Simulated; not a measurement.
# AlGeHO+ (doublet): trial inputs and their diagnosis

3 inputs are run for AlGeHO+ (doublet) as typed; the log has to tell whether the result can be used and what must change.

The runs use an electronic-structure code, Gaussian basis; the settings change from run to run.

24 further runs of the same task are left out: 6 that didn't finish, 18 set aside as unsound or not needed. Runs told in other sessions of the task aren't counted.

## 1. The system

The geometry is a PBE0/def2-TZVP stationary point (not a proven minimum) of the parent state, kept for this charge and spin. No spin-orbit coupling is included. The filled d shell of Ge may be among the frozen orbitals whatever the setting's name suggests.

4 atoms, charge 1, spin multiplicity 2.

Atoms are counted from 1 here; the program's logs count them from 0.

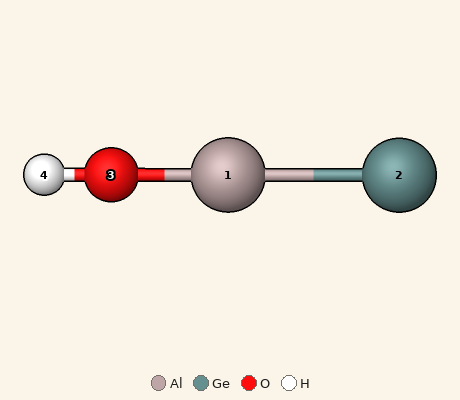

The geometry (aluminium light grey, germanium teal, oxygen red, hydrogen white); atoms are numbered from 1 in the order of the file.

## 2. Attempt 1

File in.yaml:

```yaml
crystal:
  periodic: [false, false, false]
  atoms:
    - {symbol: Al, position_ang: [0.000000, 0.000000, -0.457800]}
    - {symbol: Ge, position_ang: [0.000000, 0.000000, -2.877000]}
    - {symbol: O, position_ang: [0.000000, 0.000000, 1.193600]}
    - {symbol: H, position_ang: [0.000000, 0.000000, 2.141200]}
basis:
  gaussian: {orbitals: STO-3G}
total_charge: 1
magnetization: {spin_polarized: false, initial_magnetization: 1}
correlation: {method: mp2, frozen_orbitals: {Al: 9}}
output: {forces: true}
```

On the command line:

```console
$ dft run in.yaml --threads 1 --pin off --events-out ev --progress --plain --max-ram 2393MiB
```

The log of the run:

```text
Functional definition: HF
  name "HF"
  cite "Fock, Z. Phys. 61, 126 (1930) doi:10.1007/BF01340294"
  parent pbe
  exchange = exact_x
  correlation = 0
Error: "frozen_orbitals" has no count for Ge
```

Wall time 0.03 s (1 thread of Arm Neoverse V1, shared host).

What is wrong: The run was refused. The frozen-orbital counts are incomplete or too large. To mend it, leave frozen_orbitals out, or give each element a count that its core has.

## 3. Attempt 2

File in.yaml:

```yaml
crystal:
  periodic: [false, false, false]
  atoms:
    - {symbol: Al, position_ang: [0.000000, 0.000000, -0.457800]}
    - {symbol: Ge, position_ang: [0.000000, 0.000000, -2.877000]}
    - {symbol: O, position_ang: [0.000000, 0.000000, 1.193600]}
    - {symbol: H, position_ang: [0.000000, 0.000000, 2.141200]}
basis:
  gaussian: {orbitals: STO-3G}
total_charge: 1
magnetization: {spin_polarized: false, initial_magnetization: 1}
correlation: {method: fic_mrcisd_q, electrons: outside_noble_gas}
```

Launched as before.

The log of the run:

```text
Error: this correlation method needs an active space: name one as the reference
```

Wall time 0.03 s (1 thread of Arm Neoverse V1, shared host).

What is wrong: The run was refused. This method needs an active space and has none. Cure: add an active_space block.

## 4. Attempt 3

File in.yaml:

```yaml
crystal:
  periodic: [false, false, false]
  atoms:
    - {symbol: Al, position_ang: [0.000000, 0.000000, -0.457800]}
    - {symbol: Ge, position_ang: [0.000000, 0.000000, -2.877000]}
    - {symbol: O, position_ang: [0.000000, 0.000000, 1.193600]}
    - {symbol: H, position_ang: [0.000000, 0.000000, 2.141200]}
basis:
  gaussian: {orbitals: cc-pVDZ}
total_charge: 1
magnetization: {spin_polarized: false, initial_magnetization: 1}
correlation: {method: sc_nevpt2, electrons: valence, active_space: {window: {electrons: 3, orbitals: 3}, states: [{multiplicity: 2, irrep: E1u, weights: [1]}]}}
```

The command is unchanged.

The log of the run:

```text
Functional definition: HF
  name "HF"
  cite "Fock, Z. Phys. 61, 126 (1930) doi:10.1007/BF01340294"
  parent pbe
  exchange = exact_x
  correlation = 0
1170 factors; integrals over basis functions are off by at most 1.5e-7 eV
mean field evaluation 1: about -65092.1315 eV, gradient 6.7e1 eV
mean field evaluation 2: about -65092.1340 eV, gradient 6.7e1 eV
mean field evaluation 4: about -65101.2310 eV, gradient 2.0e1 eV
mean field evaluation 8: about -65102.5347 eV, gradient 4.4e-1 eV
mean field evaluation 16: about -65102.5347 eV, gradient 3.8e-1 eV
mean field evaluation 32: about -65100.5965 eV, gradient 8.4e0 eV
mean field -65102.53570965 eV, -2392.4740592462 hartree, gradient 1.7e-6 eV, S^2 0.750000; 3 other end points of the search recorded, 0 dependent functions left out
reference -65102.53570965 eV, -2392.4740592462 hartree; 27, 26 occupied and 37, 38 virtual orbitals, 1170 factors
Error: the irrep E1u is not accepted for these orbitals, which take A1, B1, B2, A2, or 1 to 4
```

Run time: 3.2 s. Hardware: 1 thread of Arm Neoverse V1, shared host.

Diagnosis: The run stopped with an error. The symmetry label isn't among those of the (sub)group in which the program labels its orbitals. Cure: name an irrep that the log lists.

## 5. How the runs ended

```tsv
attempt	level	ended	cause	time
1	MP2 on ROHF/STO-3G	refused	the frozen-orbital counts are incomplete or too large	0.03 s
2	'fic_mrcisd_q'/STO-3G	refused	this method needs an active space and has none	0.03 s
3	NEVPT2(3,3)/cc-pVDZ	stopped by an error	the symmetry label isn't among those of the (sub)group in which the program labels its orbitals	3.2 s
```

2 refused, 1 stopped by an error.
